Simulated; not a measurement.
# Electronic density of states of GaSe monolayer

GaSe monolayer; a = 3.710 Å in the plane. Calculated with the PBEsol functional (a plane-wave cutoff of 420 eV and 12 × 12 × 1 k-points). The curves are smoothed (Gaussian, σ = 0.17 eV). Zero is the top of the valence band.

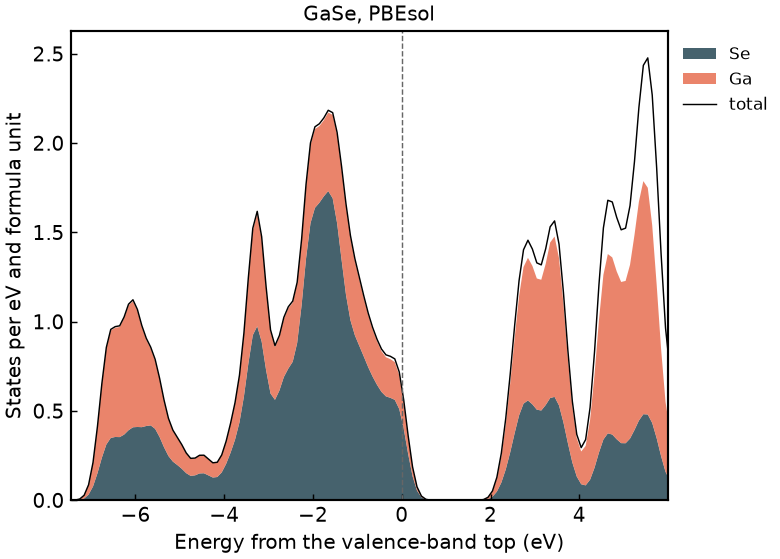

At the top of the valence band, within 1 eV of its edge, the states are mostly Se 4p (70 %) with Ga 4p (22 %). The gap is 2.3 eV wide. The highest peak of filled states in the plot, at about −1.7 eV, is mostly Se 4p (79 %) with Ga 4p (17 %).

PBEsol as a rule gives too small a gap.

Measured cost: 23 s on 2 threads of Intel Xeon Platinum 8259CL at 2.50GHz (Skylake/Cascade Lake), shared host (SCF, states at listed k-points, fields at the nuclei and DOS, PBEsol, GaSe, 4 atoms, k-mesh 12×12×1, cutoff 420 eV).
